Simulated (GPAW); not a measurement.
# The K absorption edge of Mg with and without a core hole

Mg, tetragonal, space group I4/mmm (No. 139), with a = 3.672 Å and c = 3.359 Å. Nearest to the absorbing atom are 14 Mg at 3.09 to 3.67 Å. The Mg K edge was computed with LDA in GPAW, from dipole transitions into the empty bands. Each line is drawn as a Gaussian of 0.9 eV full width that widens to 3.5 eV at 25 eV.

Both curves are for the same site and scaled to the same mean over the first 20 eV, so a change of the whole doesn't show. Each counts energy from its own Fermi level.

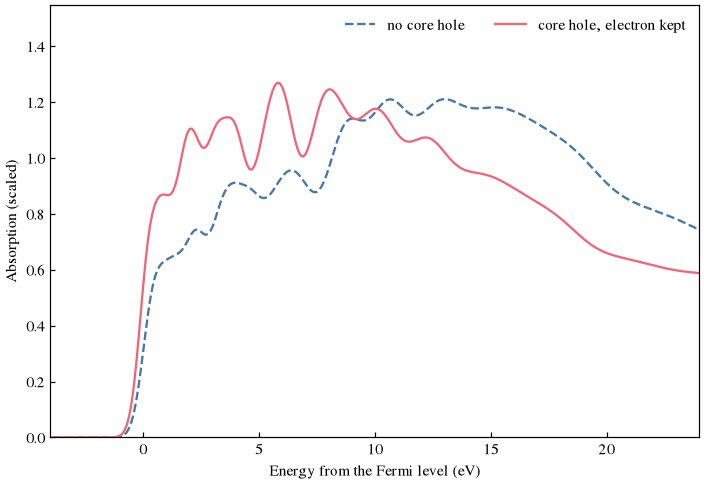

With the hole, the first 6 eV of the scaled curve hold 35 % more weight than without it. Point by point the curves differ by up to 30 % of the greatest height. One expects this: the hole pulls the empty states of its own atom down. With holes 6.2 Å apart the shape may not be converged with the size of the cell. Part of the fall towards the end of the range may be lost weight, since the method's partial waves grow incomplete there. Mg normally takes another structure (P6₃/mmc).

The underlying crystal structure is not the ambient form of Mg, or its cell was measured under non-ambient conditions.

What the underlying runs cost (GPAW, LDA, Mg, cutoff 430 eV), all on 4 MPI ranks of Intel Xeon Platinum 8488C (Sapphire Rapids), shared host:

| run | atoms | k-mesh | spectrum's k-mesh | empty bands | core hole | wall time |
| --- | --- | --- | --- | --- | --- | --- |
| SCF | 1 | 10×10×10 | – | – | – | 3.9 s |
| core-level spectrum | 1 | 14×14×14 | 12×12×12 | 17 | – | 12 s |
| core-level spectrum | 8 | 5×5×5 | 6×6×6 | 111 | XCH | 62 s |
